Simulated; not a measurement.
# Si (Fd-3m): N_Si, q = +2, part 2 of 2

How does the lattice of Si (Fd-3m) respond to N_Si at charge +2, and which states lie at the filling edge? The model is a cell of 72 host atoms with 1 Si taken out and 1 N put in.

Plane-wave PAW DFT, PBEsol; relaxation and single points of a defect supercell at fixed charge in a uniform background.

So far: The starting structure; Relaxing the atoms, PBEsol.

**3. Single point**

Level of this step: plane-wave PAW DFT, PBEsol; single point of a charged defect supercell on the structure relaxed with PBEsol.

This run also reports how far each state near the gap is spread, and the spin density at the nuclei.

qp2_M1.point/input.yaml

```yaml
crystal:
  checkpoint: "../qp2_M1.relax.run"
  host: checkpoint
total_charge: 2
basis:
  ecutwfc: 420
  xc_grid: 2
hamiltonian:
  xc: pbesol
kpoints:
  mp_grid: { grid: [1, 1, 1], shift: [0.25, 0.25, 0.25] }
magnetization:
  spin_polarized: true
  initial_magnetization: 1
  spin_locking: { lock_magnetization: hard }
scf:
  occupations: { method: fixed }
  max_iter: 60
output:
  forces: true
  eigenvalues: true
  charged_corrections:
    epsilon: 13.29
    static_epsilon: 13.29
    defect_position: [0.583333, 0.583333, 0.4375]
  eigenstates: { localisation: true }
  populations: true
  efg: {}
checkpoint:
  read: "../qp2_M1.relax.run"
  write: "../qp2_M1.point.run"
  compress: false
  write_wavefunctions: false
  write_every: 100000
```

Launch:

```sh
$ dft run input.yaml --threads 4 --pin off --max-ram 6594MiB --backend cpu --events-out ev --progress --plain --runs-dir out
```

Numbers of over 12 decimals in the logs are rounded to 6 here.

The log of the run:

```text
[...]
crystal.checkpoint: the structure is that of <dir>, a `relax` run, at its step 6: its result, under pbesol at a charge of 2 e; 72 atoms read, 0 with a starting moment; crystal.structure_sha256 for this input is
[...]
Crystal: 72 atoms, lattice volume = 1443.893 Å³
Basis set: ecut = 420 eV, 28153 PW (Γ), exchange–correlation on 160×160×216 points (8 copies of the dense FFT grid, shifted against one another)
Bands: 216, of which v1, the nominal top of the filled ones, is band 144 counted from 1 (143 counted from 0)
Symmetry: 1 space group operations
[...]
k-points: 1
[...]
Stability of the state it starts from, as read at its close in the collinear treatment: not read negative (Ritz values of 1 − χ₀K, real part plus size of imaginary part, from 1.1 to 1.3, by its mixing steps under no symmetry); [...]
Starting moments: Σ|m| = 1 μB on 72 of 72 sites; this step starts from the density that it was given
[...]
SCF iter   1: F=—  HF=-44512.205895 eV  |F-HF|=—  |Δ(HF+E_count)|=         —  Δρ=1.50e-7 (↑1.30e-7 ↓1.50e-7)  dr2=1.15e-9  dr2_m=4.88e-11  M=1.000 μB ∫|m|=1.068 μB  β_m=0.30  ethr=1.26e-12  ⟨swp⟩=4.0  Hψ=1004  notcnv=0
[...]
SCF iter   2: F=-44512.205895 eV  HF=-44512.205895 eV  |F-HF|=1.75e-10  |Δ(HF+E_count)|=  1.89e-10  Δρ=1.14e-7 (↑9.85e-8 ↓1.14e-7)  dr2=6.80e-10  dr2_m=2.65e-11  M=1.000 μB ∫|m|=1.068 μB  ethr=1.00e-12  ⟨swp⟩=1.0  Hψ=440  notcnv=0
SCF 1 converged in 2 iterations: F = -44512.205895 eV  dr2 = 6.80e-10
[...]
SCF converged after 2 iterations
[...]
Magnetization: 1.0000 μB (144.0000 up, 143.0000 down)
Absolute magnetization: 1.0714 μB (∫|ρ↑−ρ↓|, with the PAW one-centre terms)
[...]
Per-site moments (μB) at R_I (Å): [(0.00895951, 0.967450), (0.00838783, 0.969877), (0.00811678, 0.969180), [... 69 left out ...]
Free energy (F): -44512.205895 eV
[...]
Internal energy: -44512.205895 eV  (E = F + TS)
E sigma→0 (E₀):  -44512.205895 eV
Fermi energy:    5.935531 (↑ 5.935531, ↓ 5.896468) eV
[...]
--- Forces (eV/Å), atoms counted from 1 ---
  atom   1  Si    -0.00115036    -0.00040219     0.00052030
  atom   2  Si     0.00135930    -0.00190113    -0.00033353
  [... 10 atoms left out ...]
  atom  13  Si    -0.00034824    -0.00091386    -0.00013026
  [... 15 atoms left out ...]
  atom  29  Si    -0.00177558    -0.00009862    -0.00094398
  [... 3 atoms left out ...]
  atom  33  Si     0.00046084     0.00046282     0.00177431
  [... 1 atom left out ...]
  atom  35  N      0.00893984     0.00501459     0.00480363
  atom  36  Si    -0.00661183    -0.00568981    -0.00546746
  [... 1 atom left out ...]
  atom  38  Si     0.00136115    -0.00339166     0.00213137
  [... 2 atoms left out ...]
  atom  41  Si    -0.00173448     0.00029748     0.00008462
  [... 2 atoms left out ...]
  atom  44  Si    -0.00247059     0.00298381    -0.00314697
  [... 12 atoms left out ...]
  atom  57  Si    -0.00068478    -0.00067741    -0.00046274
  [... 2 atoms left out ...]
  atom  60  Si    -0.00023049    -0.00042756     0.00299544
  [... 12 atoms left out ...]
  max |Σ_I F_I| component: 2.39e-6 eV/Å
--- PAW observables at the nuclei: V_zz in 10²¹ V/m², potentials from the cell's mean, atoms counted from 1 ---
  [... 24 lines on atoms farther from the defect left out ...]
  atom  13  Si V_zz =    -1.369576   η = 0.9067   by run symmetry: allowed
            electrostatic potential = -1358.146358 V   contact ρ = 12761.520528 e/Å³   contact ρ_s (e/Å³): all electrons -0.000207, valence +0.001689
  [... 30 lines on atoms farther from the defect left out ...]
  atom  29  Si V_zz =    -1.371294   η = 0.9066   by run symmetry: allowed
[...]
atom  33  Si V_zz =    -2.561397   η = 0.3845   by run symmetry: allowed
[...]
atom  35  N  V_zz =    +0.892283   η = 0.3044   by run symmetry: allowed
[...]
atom  36  Si V_zz =    +6.495227   η = 0.3178   by run symmetry: allowed
[...]
atom  38  Si V_zz =    +5.807161   η = 0.3985   by run symmetry: allowed
[...]
atom  41  Si V_zz =    +1.741481   η = 0.9129   by run symmetry: allowed
[...]
atom  44  Si V_zz =    +5.747385   η = 0.0822   by run symmetry: allowed
[...]
atom  57  Si V_zz =    +1.739023   η = 0.9157   by run symmetry: allowed
[...]
atom  60  Si V_zz =    +5.714202   η = 0.0839   by run symmetry: allowed
[...]
--- Charged-cell corrections in eV (Makov–Payne, q = +2.000 e, ε = 13.290) ---
[...]
E_corr1          = +0.544943  (monopole, q²α_M/2εL)
[...]
--- Band table (eV) ---
[...]
--- Löwdin populations: 72 sites ---
  site symbol       q [e]    m [muB]
     0     Si      3.9384     0.0169
     1     Si      3.9364     0.0150
  [... 10 atoms left out ...]
    12     Si      3.9564     0.0112
  [... 15 atoms left out ...]
    28     Si      3.9562     0.0112
  [... 3 atoms left out ...]
    32     Si      3.9494     0.0030
  [... 1 atom left out ...]
    34      N      5.6671     0.0198
    35     Si      3.6795     0.0065
  [... 1 atom left out ...]
    37     Si      3.6643     0.0039
  [... 2 atoms left out ...]
    40     Si      3.9545     0.0046
  [... 2 atoms left out ...]
    43     Si      3.6693     0.0167
  [... 12 atoms left out ...]
    56     Si      3.9545     0.0046
  [... 2 atoms left out ...]
    59     Si      3.6689     0.0166
  [... 12 atoms left out ...]
  spilling = 0.009013 (of n_electrons = 287.000000)
```

It took 31 s on 4 threads of Arm Neoverse V2, shared host; peak memory 3.2 GiB; 2 min of CPU time.

From eigenstates.tsv, first k-point; energies on the run's zero. The participation number counts the atoms that a state is spread over, of 72; bands count from 0.

| spin | band | energy (eV) | occupation | participation | largest share on | share |
| --- | --- | --- | --- | --- | --- | --- |
| down | 137 | 5.152 | 1.00 | 57.1 | Si3 | 0.03 |
| down | 138 | 5.182 | 1.00 | 56.9 | Si16 | 0.03 |
| down | 139 | 5.316 | 1.00 | 66.2 | Si72 | 0.02 |
| down | 140 | 5.377 | 1.00 | 66.4 | Si7 | 0.02 |
| down | 141 | 5.512 | 1.00 | 64.4 | Si42 | 0.02 |
| down | 142 | 5.896 | 1.00 | 65.3 | Si7 | 0.02 |
| down | 143 | 5.986 | 0.00 | 67.6 | Si51 | 0.02 |
| down | 144 | 6.191 | 0.00 | 23.4 | N35 | 0.09 |
| down | 145 | 6.812 | 0.00 | 64.7 | Si36 | 0.03 |
| down | 146 | 7.032 | 0.00 | 69.0 | Si40 | 0.02 |
| down | 147 | 7.227 | 0.00 | 67.0 | Si36 | 0.02 |
| up | 138 | 5.162 | 1.00 | 60.5 | Si16 | 0.03 |
| up | 139 | 5.282 | 1.00 | 65.6 | Si4 | 0.02 |
| up | 140 | 5.364 | 1.00 | 65.4 | Si7 | 0.02 |
| up | 141 | 5.502 | 1.00 | 64.3 | Si42 | 0.02 |
| up | 142 | 5.888 | 1.00 | 65.3 | Si7 | 0.02 |
| up | 143 | 5.936 | 1.00 | 67.8 | Si51 | 0.02 |
| up | 144 | 6.173 | 0.00 | 22.9 | N35 | 0.09 |
| up | 145 | 6.801 | 0.00 | 64.4 | Si36 | 0.03 |
| up | 146 | 7.021 | 0.00 | 68.9 | Si40 | 0.02 |
| up | 147 | 7.215 | 0.00 | 66.9 | Si36 | 0.02 |
| up | 148 | 7.380 | 0.00 | 41.2 | Si44 | 0.05 |

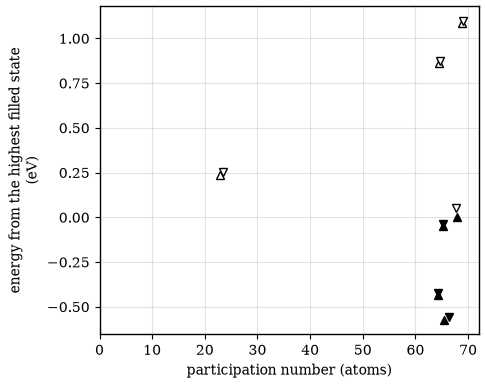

States next to the filling edge at the first k-point: energy against spread. Filled marks are occupied, open marks empty; triangles up and down are the spins.

Under PBEsol at one point at (¼, ¼, ¼), the highest filled state is spin up, spread over 68 of 72 atoms, and the lowest empty one, 0.05 eV above it, is spin down, spread over 68 of 72 atoms.

Valence electrons by atom (Löwdin), nearest atoms first, with the excess over far atoms of the same element, which can also hold differences between inequivalent host sites (the log counts sites from 0):

| atom | distance from the centre (Å) | electrons | excess |
| --- | --- | --- | --- |
| N35 | 0.01 | 5.667 | - |
| Si38 | 1.99 | 3.664 | -0.273 |
| Si60 | 2.04 | 3.669 | -0.269 |
| Si44 | 2.04 | 3.669 | -0.268 |
| Si36 | 2.04 | 3.680 | -0.258 |
| Si13 | 3.72 | 3.956 | 0.019 |
| Si29 | 3.72 | 3.956 | 0.019 |
| Si57 | 3.74 | 3.955 | 0.017 |

The atoms' spheres hold 0.52 of the 1 μB, none over 0.02 μB.

Isotropic hyperfine couplings from the contact spin densities (Fermi contact term with core polarisation, no dipolar part), the largest:

| atom | isotope | distance from the centre (Å) | contact spin density (e/Å³) | A (MHz) |
| --- | --- | --- | --- | --- |
| Si60 | 29Si | 2.04 | 0.0888 | -11.7 |
| Si44 | 29Si | 2.04 | 0.0888 | -11.7 |
| N35 | 14N | 0.01 | 0.203 | 9.7 |
| Si38 | 29Si | 1.99 | 0.0529 | -7.0 |
| Si34 | 29Si | 5.86 | 0.0370 | -4.9 |
| Si40 | 29Si | 5.92 | 0.0359 | -4.7 |
| Si26 | 29Si | 5.84 | 0.0266 | -3.5 |
| Si10 | 29Si | 5.84 | 0.0264 | -3.5 |
| Si28 | 29Si | 5.91 | 0.0258 | -3.4 |
| Si12 | 29Si | 5.91 | 0.0256 | -3.4 |

From the caveats of place-levels on the PBEsol run of this state at one point at (¼, ¼, ¼), each cut to its opening words:

- charge +2 (1 μB): how wide its charge is, is not read beside other atoms or cores, and a band state would take no correction
- charge +2 (1 μB): a band-filling correction moves a carrier to the host's band edge, which changes its energy by -0.468 eV

**4. What came out**

```yaml
charge: +2
total_moment: 1.00 μB, locked in the input
energy_gained_in_the_first_finished_relaxation_of_this_state_as_set_up: 2.75 eV, from the randomly displaced start
largest_displacement_from_the_ideal_sites: 0.36 Å
neighbours_of_n35: Si 1.99, Si 2.03, Si 2.03, Si 2.05, Si 3.72, Si 3.72, Si 3.74, Si 3.74, Si 3.76, Si 3.76, Si 3.76, Si 3.77, Si 3.77, Si 3.77 Å
move_of_n35_off_its_site: 0.01 Å
highest_filled_state_at_the_first_k_point: spin up, spread over 68 of 72 atoms
lowest_empty_state_at_the_first_k_point: 0.05 eV above it, spin down, spread over 68 of 72 atoms
```

At charge +2 the cell relaxes by 2.75 eV from its start (a figure that depends in part on that start) in its first finished relaxation; after the last one (PBEsol) atoms stand up to 0.36 Å from the ideal sites; at the first k-point the highest filled state is spread over 68 of 72 atoms and the lowest empty one lies 0.05 eV above it. place-levels (PBEsol) holds charge +2 at 1 μB, and puts (+2/+1) at -0.02 eV (with band filling) above the valence top, with a gap of 0.43 eV. The energy fell by 2.747 eV from the randomly displaced start; against the sites as typed, Si38 ends farthest off, by 0.36 Å. Under PBEsol at one point at (¼, ¼, ¼), the place-levels run that reads this state adds a band-filling term of -0.47 eV, which it does where it finds carriers beyond a band edge of the host. Under PBEsol the spin or a carrier reads as spread out; as far as it is, those hyperfine couplings shrink as the cell grows and aren't those of a centre alone. Limits: one k-point off the zone centre stands for the whole zone; PBEsol makes the gap too small and tends to spread out bound carriers.

[Logs are printed without paths, hosts, clocks, repeated set-up lines and the standing remarks that a program may print on its own settings, such as how far it seeks lower states.]

[Hosts, paths, dates, database ids (printed as entryN), source tags and the programs' standing remarks are cut or masked in the printed files.]

[A defect's name tells the site on which it was built; relaxed atoms can leave that site.]

[For some hosts the program warned that the k-mesh of the response run may be too coarse for force constants and the static dielectric constant; such warnings are not shown here.]
